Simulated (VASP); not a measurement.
# VASP on GaSn: levels and jobs varied, part 2 of 3

How do the results for GaSn move with the method? The cell is invented: other elements were put on sites of a known structure type. It may not be a known or stable phase. Left out of this account: 1 further run (self-consistent run: it ended without a result to show).

VASP 6.6.1, plane waves and PAW; the level of theory is named at each step.

So far, pressure (GPa): step 2 (relaxation of the start cell) 0.0375; step 3 (second relaxation) 0.0492.

## (4) Reference run

Level of this step: PBE; plane waves and PAW (Ga_d, Sn_d); invented cell (VASP).

A single point writes out density, ELF and potential.

INCAR

```
SYSTEM = GaSn
PREC = Accurate
ENCUT = 400
EDIFF = 1E-06
NELM = 100
ISMEAR = -1
SIGMA = 0.05
LREAL = .FALSE.
ALGO = Normal
GGA = PE
LORBIT = 11
LWAVE = .FALSE.
LCHARG = .TRUE.
ISIF = 2
LELF = .TRUE.
LVHAR = .TRUE.
```

POSCAR

```
GaSn
1.0
    0.0000000000      2.9016180720      2.9016180720
    2.9016180720      0.0000000000      2.9016180720
    2.9016180720      2.9016180720      0.0000000000
Ga Sn
1 1
Direct
    0.5000000000      0.5000000000      0.5000000000
    0.0000000000      0.0000000000      0.0000000000
```

KPOINTS

```
Automatic mesh
0
Gamma
7 7 7
0 0 0
```

Potentials, in the order of the species: Ga_d and Sn_d (PBE family, release 64).

On the command line:

```bash
> mpirun -np 1 vasp_std
```

What it wrote:

```text
[... set-up lines as in an earlier step ...]
 entering main loop
       N       E                     dE             d eps       ncg     rms          rms(c)
DAV:   1     0.146489278563E+03    0.14649E+03   -0.12294E+04   681   0.221E+03
DAV:   2     0.544762327463E+01   -0.14104E+03   -0.13951E+03   712   0.389E+02
DAV:   3    -0.632346790425E+01   -0.11771E+02   -0.11733E+02   819   0.118E+02
DAV:   4    -0.660044959166E+01   -0.27698E+00   -0.27651E+00   804   0.191E+01
DAV:   5    -0.661062044806E+01   -0.10171E-01   -0.10170E-01   987   0.323E+00    0.185E+00
DAV:   6    -0.658883268302E+01    0.21788E-01   -0.58817E-02   870   0.406E+00    0.101E+00
DAV:   7    -0.658631067850E+01    0.25220E-02   -0.21849E-02   897   0.213E+00    0.205E-01
DAV:   8    -0.658629604153E+01    0.14637E-04   -0.16708E-03   745   0.600E-01    0.341E-02
DAV:   9    -0.658632799018E+01   -0.31949E-04   -0.12692E-04   874   0.155E-01    0.169E-02
DAV:  10    -0.658633074760E+01   -0.27574E-05   -0.11357E-05   772   0.298E-02    0.248E-03
DAV:  11    -0.658632977610E+01    0.97150E-06   -0.10920E-06   488   0.177E-02
   1 F= -.65863298E+01 E0= -.65818272E+01  d E =-.900510E-02
```

The job ended after 40 s (1 MPI rank of AMD EPYC 7R43, shared host; peak memory 0.12 GiB).

Parts of OUTCAR (step 4):

```text
  LATTYP: Found a face centered cubic cell.
 ALAT       =     5.8032361440

The static configuration has the point symmetry O_h .

 Found     20 irreducible k-points:

   ENCUT  =  400.0 eV  29.40 Ry    5.42 a.u.   6.69  6.69  6.69*2*pi/ulx,y,z

   NELECT =      27.0000    total number of electrons

 E-fermi :   6.2421

 k-point     1 :       0.0000    0.0000    0.0000
  band No.  band energies     occupation
    ...
      7      -8.5890      2.00000
      8      -8.5796      2.00000
      9      -8.5796      2.00000
     10      -8.5796      2.00000
     11      -4.4633      2.00000
     12       7.4472      0.00000
     13       7.4472      0.00000
     14       7.4472      0.00000
     15       7.4649      0.00000
     16      13.0586      0.00000
    ...

 k-point     2 :       0.1429    0.0000    0.0000
  band No.  band energies     occupation
    ...
      8      -8.5803      2.00000
      9      -8.5779      2.00000
     10      -8.5779      2.00000
     11      -4.1905      2.00000
     12       4.8829      2.00000
     13       7.4429      0.00000
     14       7.4429      0.00000
     15       9.1458      0.00000
     16      11.8792      0.00000
     17      11.8807      0.00000

  Total       -0.0080304     -0.0080304     -0.0080304     -0.0000000      0.0000000     -0.0000000
  in kB       -0.2633282     -0.2633282     -0.2633282     -0.0000000      0.0000000     -0.0000000
  external PRESSURE =      -0.2633282 kB  Pullay stress =       0.0000000 kB

  energy-cutoff  :      400.00
  volume of cell :       48.86
      direct lattice vectors                 reciprocal lattice vectors
     0.000000000  2.901618072  2.901618072    -0.172317647  0.172317647  0.172317647
     2.901618072  0.000000000  2.901618072     0.172317647 -0.172317647  0.172317647
     2.901618072  2.901618072  0.000000000     0.172317647  0.172317647 -0.172317647

 POSITION                                       TOTAL-FORCE (eV/Angst)
 -----------------------------------------------------------------------------------
      2.90162      2.90162      2.90162        -0.000000      0.000000      0.000000
      0.00000      0.00000      0.00000         0.000000     -0.000000     -0.000000
 -----------------------------------------------------------------------------------
    total drift:                                0.000000      0.000000      0.000000

  FREE ENERGIE OF THE ION-ELECTRON SYSTEM (eV)
  ---------------------------------------------------
  free  energy   TOTEN  =        -6.5863297761 eV

  energy  without entropy=       -6.5773246788  energy(sigma->0) =       -6.58182723

[... 6 parts as in an earlier step ...]

[... 5 further parts left out ...]
```

Numbers from this step:

```yaml
scf_cycles: 11
energy_at_zero_smearing: -6.582 eV
pressure: -0.02633 GPa
```

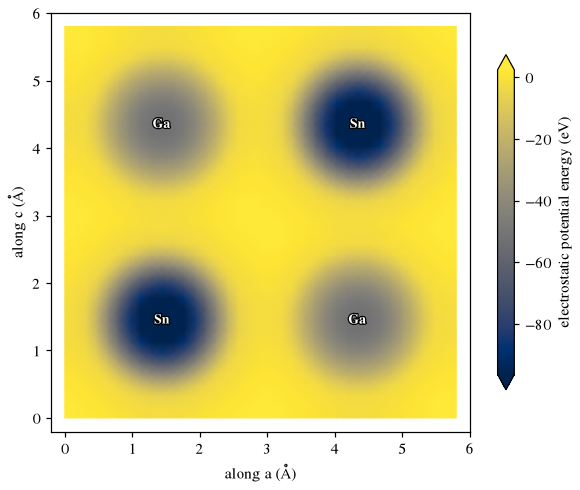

Electrostatic potential energy in the ac plane of the conventional cell at fractional y = 0.000, with atoms of Ga and Sn within 0.2 Å of it. With pseudopotentials it is smooth inside the atoms' cores, unlike the true potential. The map starts off the cell's origin, so that atoms lie inside it.

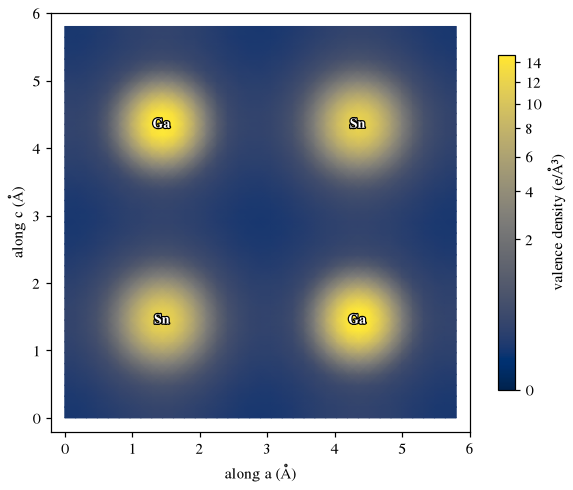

Valence density in the ac plane of the conventional cell at fractional y = 0.000, with atoms of Ga and Sn within 0.2 Å of it. It is the smooth field of the valence electrons, not physical close to the nuclei. The map starts off the cell's origin, so that atoms lie inside it. The colour scale is stretched toward low values.

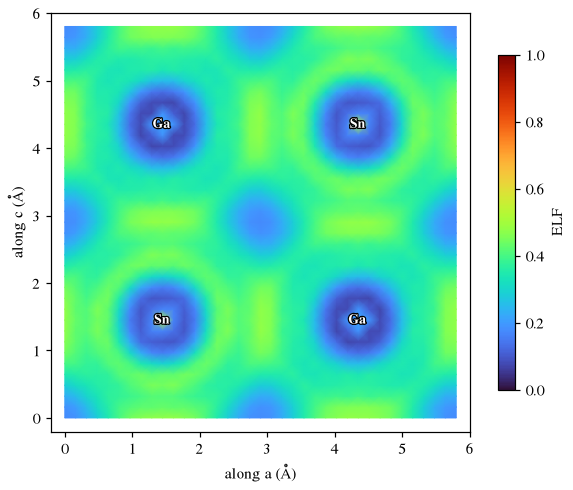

ELF in the ac plane of the conventional cell at fractional y = 0.000, with atoms of Ga and Sn within 0.2 Å of it. It is the smooth field of the valence electrons, not physical close to the nuclei. The map starts off the cell's origin, so that atoms lie inside it.

In this run the pressure is -0.03 GPa, small enough to go on.

## (5) Total energy, forces and stress (BLYP + D3(BJ) + SOC, cell strained), changed input

This step: BLYP with D3(BJ), spin-orbit coupling, spin-polarised from a ferromagnetic start; plane waves and PAW (Ga_d, Sn_d); invented cell (VASP 6.6.1).

A single point gives energy, forces and stress at these settings. BLYP comes from molecular chemistry and underbinds dense solids. A dispersion term adds the long-range attraction that semilocal functionals lack. D3 with Becke-Johnson damping keeps a finite attraction at short range. Spin-orbit coupling needs spinors and the noncollinear program, where each band holds one electron. Some settings are moved from the usual, to see what they do.

INCAR

```
SYSTEM = GaSn
PREC = Accurate
ENCUT = 300
EDIFF = 1E-06
NELM = 100
ISMEAR = 0
SIGMA = 0.005
LREAL = .FALSE.
ALGO = Normal
GGA = B5
ALDAX = 1
AGGAX = 1
AGGAC = 1
ALDAC = 0
IVDW = 12
VDW_S6 = 1
VDW_S8 = 2.6996
VDW_A1 = 0.4298
VDW_A2 = 4.2359
LNONCOLLINEAR = .TRUE.
MAGMOM = 0 0 0.5 0 0 0
NBANDS = 38
GGA_COMPAT = .FALSE.
LASPH = .TRUE.
LSORBIT = .TRUE.
LORBMOM = .TRUE.
ISYM = -1
LORBIT = 11
LWAVE = .FALSE.
LCHARG = .FALSE.
ISIF = 2
```

POSCAR

```
GaSn
1.0
   -0.0002010000      2.9523380000      3.0330850000
    2.8554660000      0.0239180000      3.0089660000
    2.7990740000      2.8718270000      0.0803100000
Ga Sn
1 1
Direct
    0.5000000000      0.5000000000      0.5000000000
    0.0000000000      0.0000000000      0.0000000000
```

KPOINTS

```
Automatic mesh
0
Gamma
5 5 6
0 0 0
```

On the command line:

```bash
> mpirun -np 1 vasp_ncl
```

What it wrote:

```text
[banner, memory and clock lines left out]
running    1 mpi-ranks, on    1 nodes
[...]
|                                                                             |
|               ----> ADVICE to this user running VASP <----                  |
|                                                                             |
|     You enforced a specific xc type in the INCAR file but a different       |
|     [... a line on the potential file left out ...]
|     I HOPE YOU KNOW WHAT YOU ARE DOING!                                     |
|                                                                             |

 LDA part: xc-table for (Slater(with rela. corr.)+VWN5), standard interpolation
 POSCAR, INCAR and KPOINTS ok, starting setup
[...]
entering main loop
       N       E                     dE             d eps       ncg     rms          rms(c)
DAV:   1     0.201753524179E+03    0.20175E+03   -0.97144E+03 11928   0.177E+03
DAV:   2     0.228989595410E+02   -0.17885E+03   -0.17395E+03 11660   0.447E+02
DAV:   3    -0.405823908165E+01   -0.26957E+02   -0.26688E+02 13066   0.151E+02
DAV:   4    -0.506379005608E+01   -0.10056E+01   -0.10038E+01 13110   0.335E+01
[...]
DAV:   8    -0.512579864919E+01   -0.28719E-02   -0.12346E-02 13168   0.137E+00    0.193E-01
DAV:   9    -0.512619538982E+01   -0.39674E-03   -0.13932E-03 14192   0.838E-01    0.975E-02
DAV:  10    -0.512635371135E+01   -0.15832E-03   -0.65527E-04 12830   0.433E-01    0.333E-02
 hard stop encountered!  aborting job ...
|                                                                             |
|           W    W    AA    RRRRR   N    N  II  N    N   GGGG   !!!           |
|           W    W   A  A   R    R  NN   N  II  NN   N  G    G  !!!           |
|           W    W  A    A  R    R  N N  N  II  N N  N  G       !!!           |
|           W WW W  AAAAAA  RRRRR   N  N N  II  N  N N  G  GGG   !            |
|           WW  WW  A    A  R   R   N   NN  II  N   NN  G    G                |
|           W    W  A    A  R    R  N    N  II  N    N   GGGG   !!!           |
|                                                                             |
|     The electronic self-consistency was not achieved in the given           |
|     number of steps (NELM). The forces and other quantities evaluated       |
|     might not be reliable so examine the results carefully. If you find     |
|     spurious results, we suggest increasing NELM, if you were close to      |
|     convergence or switching to a different ALGO or adjusting the           |
|     density mixing parameters otherwise.                                    |
|                                                                             |

 soft stop encountered!  aborting job ...
   1 F= -.66901036E+01 E0= -.66900985E+01  d E =-.102626E-04  mag=    -0.0001     0.0001    -0.0001
 deleting file STOPCAR
```

Run time: 11 min. Hardware: 1 MPI rank; peak memory 0.29 GiB.

The run was stopped at its time limit, by a STOPCAR file.

## (6) Relaxing cell and atoms (BLYP + D3(BJ), through ASE)

This step: BLYP with D3(BJ); plane waves and PAW (Ga_d, Sn_d); invented cell (VASP 6.6.1).

Properties are meant for the cell that this level of theory prefers, so cell and atoms are relaxed first (ISIF = 3) until forces and stress are small; EDIFFG sets the threshold.

run.py

```python
import numpy as np
from ase.calculators.vasp import Vasp
from ase.io import read

atoms = read('GaSn.xyz')

calc = Vasp(
    xc='blyp',
    pp='PBE',
    prec='Accurate',
    encut=400,
    ediff=1e-06,
    nelm=100,
    ismear=1,
    sigma=0.2,
    lreal=False,
    algo='Normal',
    ivdw=12,
    vdw_s6=1.0,
    vdw_s8=2.6996,
    vdw_a1=0.4298,
    vdw_a2=4.2359,
    lorbit=11,
    lwave=False,
    lcharg=False,
    ibrion=2,
    nsw=60,
    isif=3,
    ediffg=-0.01,
    pp_version='54',
    setups={'Ga': '_d', 'Sn': '_d'},
    kpts=(7, 7, 7),
    gamma=True,
    txt='vasp.out',
)
atoms.calc = calc

print("energy (eV):", round(atoms.get_potential_energy(), 6))
print("Fermi level (eV):", round(calc.get_fermi_level(), 4))
print("forces (eV/A):")
print(np.round(atoms.get_forces(), 4))
print("stress (GPa, Voigt, tension positive):", np.round(atoms.get_stress() * 160.21766, 3))
print("cell (A, degrees):", np.round(atoms.cell.cellpar(), 4))
print("volume (A^3):", round(atoms.get_volume(), 4))
print("positions:")
print(np.round(atoms.get_scaled_positions(), 5))
```

GaSn.xyz

```xyz
2
Lattice="0.0000000000 2.8220813148 2.8220813148 2.8220813148 0.0000000000 2.8220813148 2.8220813148 2.8220813148 0.0000000000" Properties=species:S:1:pos:R:3 pbc="T T T"
Ga     2.8220813148      2.8220813148      2.8220813148
Sn     0.0000000000      0.0000000000      0.0000000000
```

Potentials, in the order of the species: Ga_d and Sn_d (PBE family, release 54).

On the command line:

```bash
> export ASE_VASP_COMMAND="mpirun -np 1 vasp_std"
> python run.py
```

What it wrote:

```text
energy (eV): -6.63314
Fermi level (eV): 6.9025
forces (eV/A):
[[-0.  0.  0.]
 [ 0. -0. -0.]]
stress (GPa, Voigt, tension positive): [ 0.02  0.02  0.02  0.   -0.   -0.  ]
cell (A, degrees): [ 4.0763  4.0763  4.0763 60.     60.     60.    ]
volume (A^3): 47.895
positions:
[[0.5 0.5 0.5]
 [0.  0.  0. ]]
```

It took 98 s on 1 MPI rank; peak memory 0.13 GiB.

The INCAR that ASE wrote:

```
AGGAC = 1.000000
AGGAX = 1.000000
ALDAC = 0.000000
ENCUT = 400.000000
SIGMA = 0.200000
VDW_S6 = 1.000000
VDW_S8 = 2.699600
VDW_A1 = 0.429800
VDW_A2 = 4.235900
ALDAX = 1.000000
EDIFF = 1.00e-06
EDIFFG = -1.00e-02
ALGO = Normal
GGA = B5
PREC = Accurate
IBRION = 2
ISIF = 3
ISMEAR = 1
LORBIT = 11
NELM = 100
NSW = 60
IVDW = 12
LCHARG = .FALSE.
LWAVE = .FALSE.
LREAL = .FALSE.
```

The KPOINTS that ASE wrote:

```
KPOINTS created by Atomic Simulation Environment
0
Gamma
7 7 7
0 0 0
```

vasp.out:

```text
[banner, memory and clock lines left out]
running    1 mpi-ranks, on    1 nodes
 distrk:  each k-point on    1 cores,    1 groups
 distr:  one band on    1 cores,    1 groups

 POSCAR found type information on POSCAR GaSn
 POSCAR found :  2 types and       2 ions
 [... a notice as in an earlier step ...]

 LDA part: xc-table for (Slater(with rela. corr.)+VWN5), standard interpolation
 POSCAR, INCAR and KPOINTS ok, starting setup
 FFT: planning ... GRIDC
 FFT: planning ... GRID_SOFT
 FFT: planning ... GRID
 WAVECAR not read
 entering main loop
       N       E                     dE             d eps       ncg     rms          rms(c)
DAV:   1     0.140602941485E+03    0.14060E+03   -0.12319E+04   688   0.227E+03
DAV:   2     0.565843380255E+01   -0.13494E+03   -0.13389E+03   689   0.370E+02
DAV:   3    -0.469330182319E+01   -0.10352E+02   -0.10297E+02   827   0.111E+02
DAV:   4    -0.491564485786E+01   -0.22234E+00   -0.22221E+00   846   0.170E+01
DAV:   5    -0.492405213764E+01   -0.84073E-02   -0.84070E-02   956   0.282E+00    0.210E+00
DAV:   6    -0.489977861651E+01    0.24274E-01   -0.76351E-02   870   0.489E+00    0.111E+00
DAV:   7    -0.490050584198E+01   -0.72723E-03   -0.27813E-02   877   0.251E+00    0.224E-01
DAV:   8    -0.490121801791E+01   -0.71218E-03   -0.25301E-03   781   0.699E-01    0.467E-02
DAV:   9    -0.490132472671E+01   -0.10671E-03   -0.23691E-04   802   0.206E-01    0.263E-02
DAV:  10    -0.490132617705E+01   -0.14503E-05   -0.25575E-05   844   0.507E-02    0.336E-03
DAV:  11    -0.490132518925E+01    0.98780E-06   -0.14230E-06   584   0.178E-02
   1 F= -.66000808E+01 E0= -.65998416E+01  d E =-.660008E+01
 curvature:   0.00 expect dE= 0.000E+00 dE for cont linesearch  0.000E+00
 trial: gam= 0.00000 g(F)=  0.371E-61 g(S)=  0.833E-01 ort = 0.000E+00 (trialstep = 0.100E+01)
 search vector abs. value=  0.833E-01
 bond charge predicted
       N       E                     dE             d eps       ncg     rms          rms(c)
DAV:   1    -0.676635669674E+01   -0.18650E+01   -0.33534E+01   684   0.113E+02    0.719E+00
DAV:   2    -0.542191905546E+01    0.13444E+01   -0.23422E+00   785   0.271E+01    0.331E+00
DAV:   3    -0.508456351602E+01    0.33736E+00   -0.87322E-01   839   0.156E+01    0.465E-01
DAV:   4    -0.506211149934E+01    0.22452E-01   -0.41331E-02   728   0.312E+00    0.264E-01
DAV:   5    -0.505820540275E+01    0.39061E-02   -0.31246E-03   761   0.689E-01    0.859E-02
DAV:   6    -0.505772231954E+01    0.48308E-03   -0.30047E-03   746   0.990E-01    0.285E-02
DAV:   7    -0.505769103218E+01    0.31287E-04   -0.18080E-04   792   0.199E-01    0.734E-03
DAV:   8    -0.505769129766E+01   -0.26548E-06   -0.12054E-05   929   0.328E-02    0.408E-03
DAV:   9    -0.505769082733E+01    0.47033E-06   -0.10492E-06   425   0.133E-02
   2 F= -.66320954E+01 E0= -.66317312E+01  d E =-.320147E-01
 trial-energy change:   -0.032015  1 .order   -0.033794   -0.083294    0.015705
 step:   0.8258(harm=  0.8414)  dis= 0.00000  next Energy=    -6.633472 (dE=-0.334E-01)
 bond charge predicted
       N       E                     dE             d eps       ncg     rms          rms(c)
DAV:   1    -0.509110292468E+01   -0.33412E-01   -0.93039E-01   690   0.168E+01    0.129E+00
DAV:   2    -0.504855335829E+01    0.42550E-01   -0.83345E-02   705   0.530E+00    0.564E-01
DAV:   3    -0.503909310299E+01    0.94603E-02   -0.20454E-02   847   0.238E+00    0.104E-01
DAV:   4    -0.503843385283E+01    0.65925E-03   -0.69030E-04   778   0.360E-01    0.496E-02
DAV:   5    -0.503828096517E+01    0.15289E-03   -0.10936E-04   768   0.144E-01    0.986E-03
DAV:   6    -0.503827993599E+01    0.10292E-05   -0.85301E-06   831   0.482E-02    0.364E-03
DAV:   7    -0.503827936101E+01    0.57498E-06   -0.10356E-06   452   0.125E-02
   3 F= -.66334901E+01 E0= -.66331398E+01  d E =-.334093E-01
 curvature:  -0.42 expect dE=-0.112E-05 dE for cont linesearch -0.112E-05
 trial: gam= 0.00000 g(F)=  0.201E-58 g(S)=  0.269E-05 ort =-0.473E-03 (trialstep = 0.965E+00)
 search vector abs. value=  0.269E-05
 reached required accuracy - stopping structural energy minimisation
```

From OUTCAR (step 6):

```text
   ENCUT  =  400.0 eV  29.40 Ry    5.42 a.u.   6.51  6.51  6.51*2*pi/ulx,y,z

   NELECT =      27.0000    total number of electrons

 Edisp (eV)   -1.57440

 E-fermi :   6.9025

 k-point     1 :       0.0000    0.0000    0.0000
  band No.  band energies     occupation
    ...
      7      -8.0098      2.00000
      8      -7.9999      2.00000
      9      -7.9999      2.00000
     10      -7.9999      2.00000
     11      -3.9336      2.00000
     12       8.0389     -0.00000
     13       8.0475     -0.00000
     14       8.0475     -0.00000
     15       8.0475     -0.00000
     16      13.7784      0.00000
    ...

 Edisp (eV)   -1.59521

  Total      -0.00610    -0.00610    -0.00610     0.00000     0.00000     0.00000
  in kB      -0.20389    -0.20389    -0.20389     0.00000     0.00000     0.00000
  external pressure =       -0.20 kB  Pullay stress =        0.00 kB

 POSITION                                       TOTAL-FORCE (eV/Angst)
 -----------------------------------------------------------------------------------
      2.88239      2.88239      2.88239        -0.000000      0.000000      0.000000
      0.00000      0.00000      0.00000         0.000000     -0.000000     -0.000000
 -----------------------------------------------------------------------------------
    total drift:                                0.000000      0.000000      0.000000

  FREE ENERGIE OF THE ION-ELECTRON SYSTEM (eV)
  ---------------------------------------------------
  free  energy   TOTEN  =        -6.6334901058 eV

  energy  without entropy=       -6.6324393233  energy(sigma->0) =       -6.63313984

[... 4 parts as in an earlier step ...]

[... 13 further parts left out ...]
```

The PAW data sets were made with PBE, which is usual practice but a small mismatch for other functionals. Dispersion corrections of this kind ignore metallic screening and tend to overbind metals.

Relaxation path:

```
step  energy less that of the first step (eV)  largest force (eV/Å)  pressure (GPa)  volume (Å³)
   1                                   0.0000                0.0000            3.82        44.95
   2                                  -0.0320                0.0000           -0.67        48.53
   3                                  -0.0334                0.0000           -0.02        47.90
```

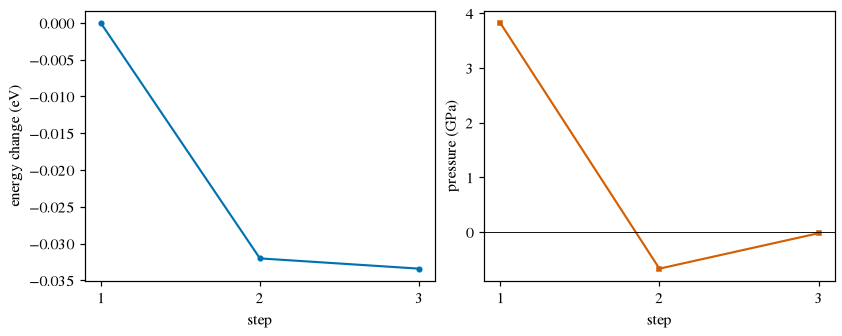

Energy and pressure along the relaxation.

```csv
"conventional cell, symmetrised",before,after,change
a (Å),5.644,5.765,+2.1 %
b (Å),5.644,5.765,+2.1 %
c (Å),5.644,5.765,+2.1 %
volume (Å³/atom),22.48,23.95,+6.5 %
```

Final coordinates:

```xyz
2
Lattice="0.0000 2.8824 2.8824 2.8824 0.0000 2.8824 2.8824 2.8824 0.0000" Properties=species:S:1:pos:R:3 pbc="T T T"
Ga    2.8824    2.8824    2.8824
Sn    0.0000    0.0000    0.0000
```

This step gave:

```
free energy (TOTEN)             : -6.633 eV
energy at zero smearing         : -6.633 eV
Fermi energy                    : 6.902 eV
pressure                        : -0.02039 GPa
SCF cycles over all ionic steps : 27
```

It ends with forces that vanish by symmetry and a pressure of -0.02 GPa.

[end of part 2 of 3]

[Lines on the potential files, build, host, timing and source positions are cut from VASP's logs without a mark.]

[Logs are printed without paths, hosts, clocks, repeated set-up lines and the standing remarks that a program may print on its own settings, such as how far it seeks lower states.]

[Hosts, paths, dates, database ids (printed as entryN), source tags and the programs' standing remarks are cut or masked in the printed files.]

[A measured line is paired with the nearest computed mode of its activity, which favours agreement.]

[In band tables of VASP the shares of atoms and orbitals are scaled to a sum of 1 inside the atoms' spheres.]
